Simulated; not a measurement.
# Run report: Cm³⁺, atomic calculation

System: Cm³⁺ (Z = 96, 93 electrons) in the configuration [Rn] 5f7.
Method: scalar-relativistic Kohn-Sham, LDA (Slater exchange, Perdew-Wang correlation), spin-unpolarised, spherical densities, finite nucleus (the in-house radial solver).

**Input**
```
Z 96
configuration [Rn] 5f7
relativity scalar-relativistic
functional lda,pw
spin unpolarised
nucleus finite rms 5.8153 fm
c 137.035999084
```

Energies in input and log are in hartree, lengths in bohr (the nuclear radius in fm).

**Output**
```
1s      1   2.0000       -4727.18535032
2s      1   2.0000        -899.53552090
2p      1   6.0000        -736.67385346
3s      1   2.0000        -230.99858245
3p      1   6.0000        -186.23203482
3d      1  10.0000        -149.73950989
4s      1   2.0000         -61.04220863
4p      1   6.0000         -46.43489896
4d      1  10.0000         -32.56916425
4f      1  14.0000         -18.18563561
5s      1   2.0000         -14.61504150
5p      1   6.0000          -9.98043993
5d      1  10.0000          -5.33599122
5f      1   7.0000          -1.13796250
6s      1   2.0000          -2.95024127
6p      1   6.0000          -1.83536561
Etot -31182.61910078269
Ekin 37300.26498443023
Encl -79435.05389360801
Eh 11446.150678744527
Exc -493.9808703494325
err 1.3506637902141255e-08
it 15
```

**Orbitals**

```tsv
orbital	occupation	energy (eV)	⟨r⟩ (bohr)	outer maximum (bohr)
1s	2	−128633.3	0.01281	0.00752
2s	2	−24477.6	0.05374	0.0452
2p	6	−20045.9	0.05066	0.0391
3s	2	−6285.8	0.1388	0.128
3p	6	−5067.6	0.1439	0.132
3d	10	−4074.6	0.1312	0.108
4s	2	−1661.0	0.2991	0.285
4p	6	−1263.6	0.3240	0.307
4d	10	−886.252	0.3353	0.309
4f	14	−494.856	0.3275	0.266
5s	2	−397.696	0.6130	0.585
5p	6	−271.582	0.6921	0.652
5d	10	−145.200	0.8045	0.731
6s	2	−80.280	1.340	1.23
6p	6	−49.943	1.651	1.48
5f	7	−30.966	1.199	0.918
```

**Slater integrals of the outer shells (hartree)**

```
 integral   value
F0(5f,5f)  0.7600
F2(5f,5f)  0.3759
F4(5f,5f)  0.2446
F6(5f,5f)  0.1793
F0(5f,6p)  0.6120
F2(5f,6p)  0.2736
G2(5f,6p)  0.1828
G4(5f,6p)  0.1347
F0(5f,6s)  0.7030
G3(5f,6s)  0.2237
F0(5f,5d)  0.8912
F2(5f,5d)  0.4212
F4(5f,5d)  0.2710
G1(5f,5d)  0.5000
G3(5f,5d)  0.3088
G5(5f,5d)  0.2203
F0(6p,6p)  0.5450
F2(6p,6p)  0.2988
F0(6p,6s)  0.5953
G1(6p,6s)  0.3687
```

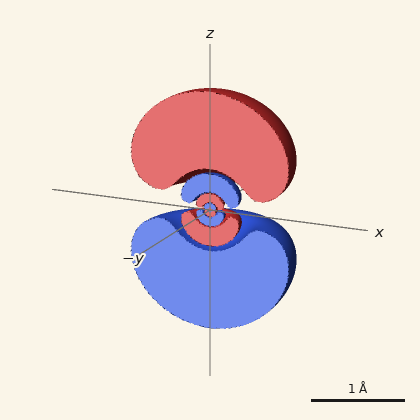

**Figure 1.** One occupied orbital is shown. The surface of constant |ψ| that holds about 85 % of the electron is drawn, red where ψ is positive and blue where it is negative, with the half in front of the xz plane cut away and the cut face painted. The radial function comes from the spherical calculation and is multiplied by a real spherical harmonic; the overall sign is chosen so that the largest lobe of P(r) is positive; at the scalar-relativistic level it is the large component. It is 6p(z). It has the nodal plane xy and 4 radial nodes, at r = 0.0562, 0.159, 0.365 and 0.816 bohr; only the outer 3 can be made out at this scale. The outermost maximum of P² lies at 1.48 bohr, ⟨r⟩ = 1.65 bohr, 90 % of the charge lies within 2.37 bohr, and the eigenvalue is −49.9 eV, with 6 electrons in the shell.

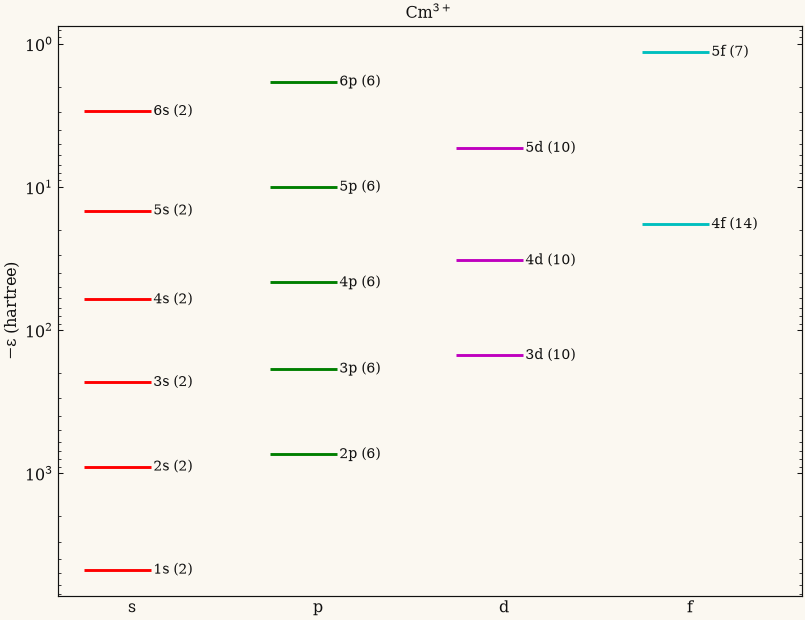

**Figure 2.** All occupied levels, on a logarithmic scale of binding energy, are drawn by angular momentum (occupations in brackets). The highest occupied level is 5f at −1.14 hartree. The highest 3 occupied levels, from the top down, are 5f (−1.14 hartree), 6p (−1.84 hartree), 6s (−2.95 hartree).

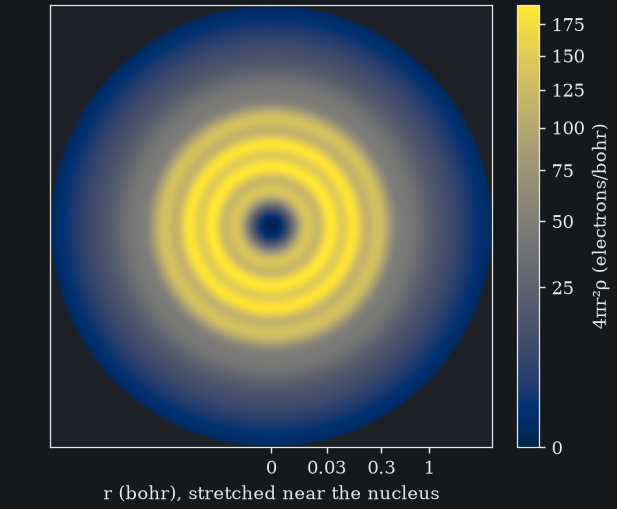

**Figure 3.** The radial density 4πr²ρ as a disc about the nucleus, with the radius drawn as r to the power 0.3. There are 4 maxima, at r = 0.00785, 0.0398, 0.112 and 0.274 bohr, parted by minima at 0.0161, 0.0703 and 0.196 bohr, inside which lie 1.8, 10.8 and 30.2 electrons. The configuration has 6 principal shells, so not every shell has a maximum of its own.

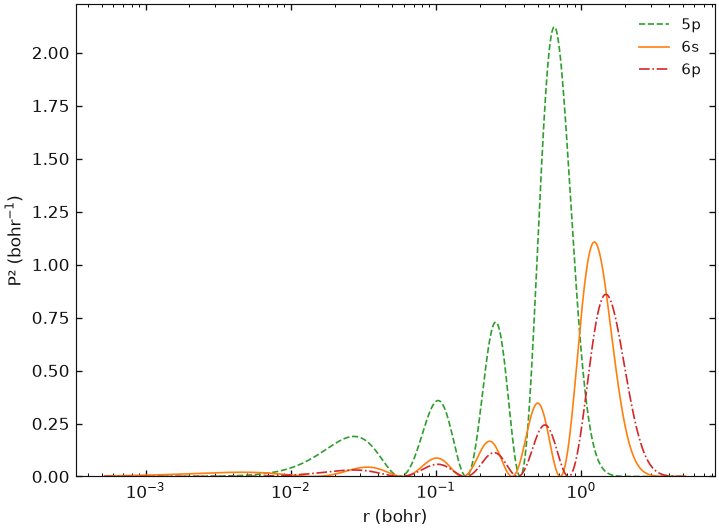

**Figure 4.** The radial probability densities P² of 6p, 6s and 5p. 5p: outer maximum at 0.652 bohr, ⟨r⟩ = 0.692 bohr, 3 nodes, eigenvalue −271.6 eV; 6s: outer maximum at 1.23 bohr, ⟨r⟩ = 1.34 bohr, 5 nodes, eigenvalue −80.3 eV; 6p: outer maximum at 1.48 bohr, ⟨r⟩ = 1.65 bohr, 4 nodes, eigenvalue −49.9 eV.

**Summary**

- outcome: converged
- total energy: −31182.6191 hartree
- kinetic energy: 37300.2650 hartree
- electron–nucleus energy: −79435.0539 hartree
- Hartree energy: 11446.1507 hartree
- exchange–correlation energy: −493.980870 hartree
- radius at density 0.001 e/bohr³: 3.44 bohr
- SCF iterations: 15
- hardware: 1 CPU thread, shared host

Cost: the run behind this took 0.16 s of wall time on one thread (processor not recorded).
